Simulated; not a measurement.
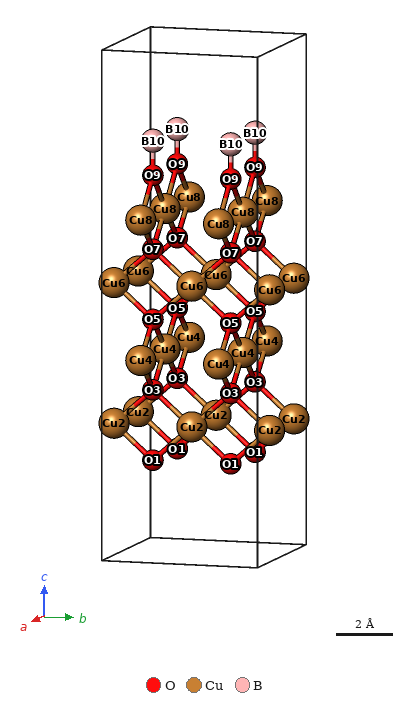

Fig. 1: The input geometry (ball-and-stick view of the 2 × 2 repeat of the cell, with the vacuum cut short, seen slightly off an axis; atoms are numbered from 1 in the order of the input). An atom can appear more than once, as a periodic image.

Run report: Cu$_{4}$BO$_{5}$, single-point calculation

The run: single-point calculation of Cu$_{4}$BO$_{5}$ (slab, 10 atoms in the cell). Method and program: DFT, PBE, plane waves, PAW, no spin polarisation.

The structure derives from a Materials Project entry. Figures and captions count atoms from 1; the log counts them from 0 in places.

## Input
```yaml
crystal:
  lattice:
    - [2.9487032657, 0.0, 0.0]
    - [-0.0081921842, 2.9486918858, 0.0]
    - [0.0, 0.0, 29.3025242215]
  atoms:
    - { symbol: O, position: [0.5, 0.5, 0.2900773987] }
    - { symbol: Cu, position: [0.5, 0.0, 0.3340263608] }
    - { symbol: O, position: [0.5, 0.5, 0.3779753229] }
    - { symbol: Cu, position: [0.0, 0.5, 0.421924285] }
    - { symbol: O, position: [0.5, 0.5, 0.4659704761] }
    - { symbol: Cu, position: [0.5, 0.0, 0.5097872661] }
    - { symbol: O, position: [0.5, 0.5, 0.5536675101] }
    - { symbol: Cu, position: [0.0, 0.5, 0.5972560883] }
    - { symbol: O, position: [0.5, 0.5, 0.6460510925] }
    - { symbol: B, position: [0.5, 0.5, 0.6893325786] }
basis:
  ecutwfc: 420
  xc_grid: 4
kpoints:
  mp_grid: { grid: [10, 10, 1] }
hamiltonian:
  xc: pbe
scf:
  occupations: { method: gaussian, width: 0.1 }
  n_extra_bands: 32
output:
  forces: true
  eigenvalues: true
efield:
  axis: 3
  dipole_correction: true
  ramp_width: 0.04
```

Machine: 2 threads of Arm Neoverse V2, 24 GiB of memory available, shared host.

Launched with:
```bash
dft run input.yaml --threads 2 --pin off --max-ram 5120MiB --backend cpu --events-out ev --progress --plain --runs-dir out
```

## The program's output
```
scf.n_extra_bands = 32 over 55 filled bands (N_el = 109.0): the run solves 87 bands
Engine: dft, aarch64-unknown-linux-gnu
Pseudopotentials: kind: paw
Pseudopotential: O, paw, valence charge 6, recommended cutoff 420 eV (normal), O.paw
Pseudopotential: Cu, paw, valence charge 19, recommended cutoff 420 eV (normal), Cu.paw
Pseudopotential: B, paw, valence charge 3, recommended cutoff 420 eV (normal), B.paw
Functional definition: PBE
  parameter kappa = 0.804
  parameter beta = 0.06672455060314922
  exchange = pbe_x(kappa = kappa, mu = beta*pi^2/3)
  correlation = pbe_c(beta = beta)
Crystal: 10 atoms, lattice volume = 254.780 Å³
Basis set: ecut = 420 eV, 4845 PW (Γ), exchange–correlation on 80×80×800 points (64 copies of the dense FFT grid, shifted against one another)
Bands: 87, of which v1, the nominal top of the filled ones, is band 55 counted from 1 (54 counted from 0)
Symmetry: 2 space group operations
Space group: P2 (ITA 3), of the structure as read, at distance tolerance 6.3e-5 Å
k-points: 52 of 100
Non-local potential: O, projectors of the file, l = 0: 2, l = 1: 2, l = 2: 1
Non-local potential: Cu, projectors of the file, l = 0: 3, l = 1: 2, l = 2: 3, l = 3: 1
Non-local potential: B, projectors of the file, l = 0: 2, l = 1: 2, l = 2: 1
PAW form: soft (Blöchl's): semilocal exchange-correlation on the pseudo side does not see the compensation charge
PAW one-centre angular grid: O, 110 points (default); XC on 64 Gauss nodes
PAW one-centre angular grid: Cu, 590 points (default); XC on 64 Gauss nodes
PAW one-centre angular grid: B, 110 points (default); XC on 64 Gauss nodes
Initial density: superposition of atomic densities (neutral atoms: chi_scale 0, normalization atom), corrected by the library's trained network
Initial wavefunctions: pseudopotential atomic-orbital guess
Functional: x = pbe(κ = 0.804, μ = 0.2195149727645171), c = pbe(β = 0.06672455060314922)
SCF iter   1: F=—  HF=-29484.762461 eV  |F-HF|=—  |Δ(HF+E_count)|=         —  Δρ=3.58e-2  dr2=3.65e1  ethr=1.77e-3  p=0.019 e·Å  D=1.38e-2 V/Å  ΔV_dip=-0.40 eV  dr2_dipole=2.17e1  V_vac-E_F(+/−)=7.88/8.28 eV  ⟨swp⟩=6.1  Hψ=20408  notcnv=0  defer=868
efield: sawtooth ramp at fractional position 0.9697 (placed from the atoms, in the widest stretch of the axis that holds none; the zero of the levels goes with the place), width 0.0400; the density the first Hamiltonian is built on has a dipole p = 0.019 e·Å; the dipole correction subtracts the counter field D = 1.38e-2 V/Å, which shifts the + side's vacuum level by -0.40 eV against the − side's; the planar-averaged density in the ramp window peaks in size at 5.6e-6 e/Å³
preconditioner: auto → LDOS  [metal: Δε(μ)=0.021 eV  Ē_g=15.622 eV  σ=0.100 eV  W_gap=0.11  n_scr=58 (ndim 8)  ℏωp=20.4 eV  f_vac=0.526  D(μ)=7.92/eV (n_scr^D=58)  β→1.0]
SCF iter   2: F=—  HF=-29484.333824 eV  |F-HF|=—  |Δ(HF+E_count)|=   4.29e-1  Δρ=1.46e-2  dr2=4.08e-1  ethr=1.77e-3  p=0.073 e·Å  D=5.22e-2 V/Å  ΔV_dip=-1.53 eV  dr2_dipole=1.97e-2  V_vac-E_F(+/−)=6.89/8.42 eV  ⟨swp⟩=2.0  Hψ=5620  notcnv=0  defer=1264
SCF iter   3: F=—  HF=-29484.387222 eV  |F-HF|=—  |Δ(HF+E_count)|=   5.34e-2  Δρ=4.63e-3  dr2=1.08e-1  ethr=3.74e-4  p=0.081 e·Å  D=5.73e-2 V/Å  ΔV_dip=-1.68 eV  dr2_dipole=9.64e-3  V_vac-E_F(+/−)=6.78/8.46 eV  ⟨swp⟩=2.0  Hψ=4607  notcnv=0  defer=1261
SCF iter   4: F=—  HF=-29484.393886 eV  |F-HF|=—  |Δ(HF+E_count)|=   6.66e-3  Δρ=2.15e-3  dr2=1.43e-2  ethr=9.92e-5  p=0.082 e·Å  D=5.84e-2 V/Å  ΔV_dip=-1.71 eV  dr2_dipole=9.82e-6  V_vac-E_F(+/−)=6.74/8.45 eV  ⟨swp⟩=1.1  Hψ=3258  notcnv=0  defer=1261
SCF iter   5: F=—  HF=-29484.396151 eV  |F-HF|=—  |Δ(HF+E_count)|=   2.26e-3  Δρ=9.12e-4  dr2=2.79e-3  ethr=1.31e-5  p=0.083 e·Å  D=5.89e-2 V/Å  ΔV_dip=-1.73 eV  dr2_dipole=3.04e-4  V_vac-E_F(+/−)=6.73/8.46 eV  ⟨swp⟩=1.2  Hψ=3264  notcnv=0  defer=1261
SCF iter   6: F=—  HF=-29484.396389 eV  |F-HF|=—  |Δ(HF+E_count)|=   2.39e-4  Δρ=4.26e-4  dr2=6.74e-4  ethr=2.56e-6  p=0.083 e·Å  D=5.90e-2 V/Å  ΔV_dip=-1.73 eV  dr2_dipole=9.67e-5  V_vac-E_F(+/−)=6.73/8.45 eV  ⟨swp⟩=1.6  Hψ=3696  notcnv=0  defer=1259
SCF iter   7: F=—  HF=-29484.396462 eV  |F-HF|=—  |Δ(HF+E_count)|=   7.21e-5  Δρ=1.65e-4  dr2=1.31e-4  ethr=6.19e-7  p=0.083 e·Å  D=5.89e-2 V/Å  ΔV_dip=-1.72 eV  dr2_dipole=3.33e-5  V_vac-E_F(+/−)=6.73/8.45 eV  ⟨swp⟩=1.2  Hψ=3607  notcnv=0  defer=1255
SCF iter   8: F=—  HF=-29484.396471 eV  |F-HF|=—  |Δ(HF+E_count)|=   9.60e-6  Δρ=8.27e-5  dr2=2.61e-5  ethr=1.20e-7  p=0.083 e·Å  D=5.88e-2 V/Å  ΔV_dip=-1.72 eV  dr2_dipole=4.07e-6  V_vac-E_F(+/−)=6.73/8.45 eV  ⟨swp⟩=1.2  Hψ=3381  notcnv=0  defer=1255
SCF iter   9: F=—  HF=-29484.396267 eV  |F-HF|=—  |Δ(HF+E_count)|=   2.05e-4  Δρ=5.28e-5  dr2=7.99e-6  ethr=2.39e-8  p=0.083 e·Å  D=5.88e-2 V/Å  ΔV_dip=-1.72 eV  dr2_dipole=7.81e-7  V_vac-E_F(+/−)=6.73/8.45 eV  ⟨swp⟩=2.0  Hψ=4059  notcnv=0  defer=1251
SCF iter  10: F=—  HF=-29484.396267 eV  |F-HF|=—  |Δ(HF+E_count)|=   9.51e-8  Δρ=1.51e-5  dr2=4.99e-7  ethr=7.33e-9  p=0.083 e·Å  D=5.88e-2 V/Å  ΔV_dip=-1.72 eV  dr2_dipole=4.30e-9  V_vac-E_F(+/−)=6.73/8.45 eV  ⟨swp⟩=1.5  Hψ=3502  notcnv=0  defer=1251
SCF iter  11: F=—  HF=-29484.396268 eV  |F-HF|=—  |Δ(HF+E_count)|=   1.07e-6  Δρ=3.47e-5  dr2=5.20e-6  ethr=9.17e-11  p=0.083 e·Å  D=5.88e-2 V/Å  ΔV_dip=-1.72 eV  dr2_dipole=1.11e-6  V_vac-E_F(+/−)=6.73/8.45 eV  ⟨swp⟩=18.9  Hψ=31224  notcnv=0
SCF iter  12: F=—  HF=-29484.396268 eV  |F-HF|=—  |Δ(HF+E_count)|=   1.61e-7  Δρ=8.98e-6  dr2=2.07e-7  ethr=4.58e-10  p=0.083 e·Å  D=5.88e-2 V/Å  ΔV_dip=-1.72 eV  dr2_dipole=1.78e-8  V_vac-E_F(+/−)=6.73/8.45 eV  ⟨swp⟩=2.0  Hψ=4421  notcnv=0
SCF iter  13: F=—  HF=-29484.396268 eV  |F-HF|=—  |Δ(HF+E_count)|=   1.46e-7  Δρ=6.83e-6  dr2=1.55e-7  ethr=9.17e-11  p=0.083 e·Å  D=5.88e-2 V/Å  ΔV_dip=-1.72 eV  dr2_dipole=2.40e-8  V_vac-E_F(+/−)=6.73/8.45 eV  ⟨swp⟩=7.2  Hψ=16716  notcnv=0
SCF iter  14: F=-29484.396268 eV  HF=-29484.396268 eV  |F-HF|=3.34e-8  |Δ(HF+E_count)|=   4.72e-8  Δρ=2.66e-6  dr2=3.02e-8  ethr=9.17e-11  p=0.083 e·Å  D=5.88e-2 V/Å  ΔV_dip=-1.72 eV  dr2_dipole=2.47e-9  V_vac-E_F(+/−)=6.73/8.45 eV  ⟨swp⟩=5.7  Hψ=15904  notcnv=0
SCF 1 converged in 14 iterations: F = -29484.396268 eV  dr2 = 3.02e-8
  greatest PAW one-centre occupation: 1.000 electrons in one spin orbital (limit 2), on the Cu atom at site 7 (counted from 0), in its partial waves of l = 0
```

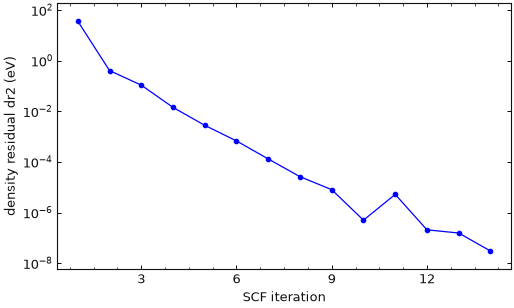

Fig. 2: Convergence of the self-consistent field: density residual dr2 against the SCF iteration. The residual comes down, with one marked jump up, by a factor of about 10, at step 11.

```
SCF converged after 14 iterations
Free energy (F): -29484.396268 eV
Harris-Foulkes:  -29484.396268 eV  (|F-HF|=3.34e-8)
Internal energy: -29484.354289 eV  (E = F + TS)
E sigma→0 (E₀):  -29484.375278 eV
Entropy (-TS):   -0.041979 eV (-4.198 meV/atom)
Fermi energy:    -0.220674 eV
Dipole field:    D = 0.058727 V/Å  (p = 0.082687 e·Å, saw-weighted, corrected)
Work function:   Φ+ = 6.7294 eV   Φ− = 8.4503 eV
Levels:          The Fermi level and band energies are counted from a zero that moves with the ramp; work functions are not
--- Per-component energies (eV) ---
  E_band       = -3018.565784
  E_kinetic    = 2091.270742
  E_local      = -248266.400292  (includes V_loc(G=0)·N_el)
  E_nonlocal   = 1814.706702
  E_hartree    = 122131.544964
  E_xc         = -745.561926
  E_vxc        = -952.614215  (∫ρ·V_xc dr)
  E_paw        = -7511.498757  (= ΣΔE_a)
  E_vpaw       = -1971.948640  (= ΣTr[D̂ρ^β])
  E_aug_tail   = 0.013363  (compensation charges beyond the density's cutoff)
  E_efield     = 0.002428  (sawtooth field / dipole correction)
  E_vefield    = 3.292540  (∫n·V_field dr)
  E_ewald      = 101001.568487
  E_smearing   = -0.041979  (= −TS)
  E_closure    = 0.000000  (closes the sum)
  Σ components = -29484.396268   (vs F -29484.396268, Δ=0.00e0)
--- Forces (eV/Å), atoms counted from 1 ---
  atom   1  O      0.00000000    -0.00000000     2.19305632
  atom   2  Cu    -0.00000000     0.00000000    -1.91264603
  atom   3  O     -0.00000000    -0.00000000    -0.22762324
  atom   4  Cu    -0.00000000    -0.00000000    -0.05407895
  atom   5  O      0.00000000     0.00000000     0.00087523
  atom   6  Cu     0.00000000    -0.00000000     0.00133273
  atom   7  O     -0.00000000    -0.00000000    -0.00250514
  atom   8  Cu     0.00000000    -0.00000000     0.00094322
  atom   9  O      0.00000000     0.00000000     0.00263649
  atom  10  B     -0.00000000    -0.00000000    -0.00198780
  max |Σ_I F_I| component: 2.83e-6 eV/Å
--- Band table (eV; the first three rows and the last of 52) ---
  k-point 0: bands = ["-113.1833", "-112.9578", "-112.8979", "-112.4998", "-70.7603", "-70.7210", "-70.4582", "-70.4220", "-70.3937", "-70.3456", "-70.0997", "-70.0966", "-70.0662", "-69.9468", "-69.9093", "-69.8107", "-21.1270", "-19.8391", "-19.4144", "-18.9299", "-17.0593", "-8.8939", "-7.6170", "-6.2147", "-5.6417", "-5.5890", "-5.4506", "-5.4302", "-4.5969", "-4.2460", "-4.1390", "-3.9079", "-3.8838", "-3.8116", "-3.5540", "-3.3935", "-3.3672", "-3.3377", "-3.0212", "-2.9961", "-2.7291", "-2.6005", "-2.5716", "-2.5668", "-2.5034", "-2.3151", "-2.2323", "-2.1982", "-2.1103", "-2.0883", "-1.7440", "-1.7030", "-0.4293", "-0.2177", "0.1481", "0.3171", "0.6336", "1.5471", "2.6270", "3.8757", "5.1446", "6.0712", "6.5385", "6.5534", "6.5875", "7.3270", "7.9642", "8.6501", "8.8514", "9.9955", "10.3068", "11.5803", "12.1150", "12.6564", "13.1238", "13.1398", "13.7034", "13.9465", "14.1930", "14.2965", "14.5290", "14.5386", "14.9527", "14.9670", "15.2015", "15.4158", "15.5491"]
  k-point 1: bands = ["-113.1832", "-112.9578", "-112.8979", "-112.4997", "-70.7613", "-70.7209", "-70.4593", "-70.4218", "-70.3936", "-70.3455", "-70.0996", "-70.0965", "-70.0671", "-69.9467", "-69.9093", "-69.8115", "-21.1001", "-19.7918", "-19.3751", "-18.9070", "-17.0336", "-8.8432", "-7.5611", "-6.1751", "-5.7035", "-5.5768", "-5.4676", "-5.4381", "-4.5648", "-4.4827", "-4.4107", "-4.2225", "-3.9125", "-3.7690", "-3.5879", "-3.4090", "-3.2914", "-3.1326", "-3.0639", "-2.8471", "-2.8079", "-2.6104", "-2.5647", "-2.4948", "-2.4754", "-2.3164", "-2.2589", "-2.1740", "-2.1627", "-2.0522", "-1.7991", "-1.6045", "-0.3718", "-0.2079", "-0.1211", "0.3059", "0.3971", "1.8337", "2.8754", "4.0649", "5.3233", "5.9096", "6.2597", "6.5917", "6.8152", "7.5008", "8.0704", "8.8103", "8.9790", "10.1321", "10.4779", "11.7391", "12.1625", "12.2118", "12.4945", "13.0833", "13.4410", "13.6618", "14.0157", "14.3930", "14.4340", "14.7750", "14.8601", "15.1182", "15.2297", "15.2386", "15.5778"]
  k-point 2: bands = ["-113.1831", "-112.9577", "-112.8978", "-112.4996", "-70.7640", "-70.7206", "-70.4620", "-70.4215", "-70.3935", "-70.3454", "-70.0994", "-70.0963", "-70.0693", "-69.9465", "-69.9091", "-69.8139", "-21.0284", "-19.6655", "-19.2709", "-18.8451", "-16.9639", "-8.7091", "-7.4121", "-6.1277", "-5.7480", "-5.6035", "-5.5503", "-5.4019", "-5.3828", "-5.0953", "-4.4263", "-4.2022", "-4.1778", "-3.9053", "-3.5560", "-3.3703", "-3.1060", "-2.9345", "-2.9080", "-2.7929", "-2.6549", "-2.6140", "-2.5643", "-2.4691", "-2.4096", "-2.3346", "-2.3264", "-2.1340", "-2.1053", "-1.9898", "-1.8968", "-1.6326", "-0.5958", "-0.2349", "-0.1761", "0.0179", "0.2847", "2.4798", "3.3672", "4.4141", "4.8079", "5.5372", "6.5769", "6.7351", "7.4710", "8.0129", "8.4141", "9.1638", "9.4021", "10.4657", "10.5828", "10.8007", "11.1598", "11.8538", "12.1826", "12.7043", "13.0991", "13.7654", "14.2765", "14.5816", "14.6517", "14.9388", "15.0943", "15.3650", "15.5053", "15.7076", "15.7462"]
  k-point 51: bands = ["-113.1823", "-112.9568", "-112.8969", "-112.4988", "-70.7703", "-70.7192", "-70.4686", "-70.4200", "-70.4041", "-70.3437", "-70.1079", "-70.1045", "-70.0745", "-69.9570", "-69.9074", "-69.8191", "-20.5348", "-18.8418", "-18.6725", "-18.4994", "-16.5014", "-7.8232", "-6.7790", "-6.6508", "-6.4705", "-6.1477", "-5.8363", "-5.8083", "-5.6500", "-5.5879", "-5.4166", "-5.0623", "-5.0514", "-3.6884", "-3.3668", "-3.3519", "-3.2517", "-3.1272", "-2.8064", "-2.7747", "-2.5991", "-2.5890", "-2.5687", "-2.5390", "-2.4856", "-2.1868", "-2.1497", "-1.5878", "-1.5520", "-1.5326", "-1.4187", "-1.4182", "-1.0278", "-0.9294", "-0.1190", "0.6539", "0.9974", "2.2602", "2.7054", "3.1252", "3.2968", "4.7250", "6.1813", "8.3608", "9.2015", "9.7087", "9.8154", "10.3686", "10.9881", "11.2972", "11.3808", "11.4391", "11.9798", "12.0660", "12.9126", "13.5143", "13.7988", "13.8583", "14.3180", "14.3519", "15.3588", "15.4284", "15.5354", "15.6326", "15.6771", "15.7069", "15.8262"]
```

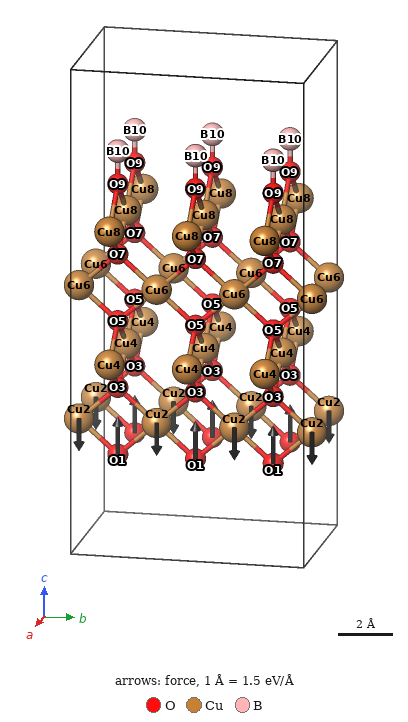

Fig. 3: Forces on the atoms as black arrows (ball-and-stick view of the 2 × 3 repeat of the cell, with the vacuum cut short, seen slightly off an axis; atoms are numbered from 1 in the order of the input); the smallest are left out. The largest act on O1 (2.19 eV/Å); Cu2 (1.91 eV/Å). The geometry is not a stationary point of this energy.

## Summary

- outcome: converged
- electrons treated: 109
- free energy: −29484.3963 eV
- Fermi energy: −0.221 eV
- gap on the k-point mesh: none (metallic)
- largest force (length of the vector): 2.193 eV/Å
- wall time: 78 s (CPU time 2.6 min)
- peak memory: 1.1 GiB

## Notes

Settings chosen away from the usual ones: basis.xc_grid set to 4; scf.n_extra_bands set to 32. The run has no spin polarisation, so a magnetic state may lie lower.
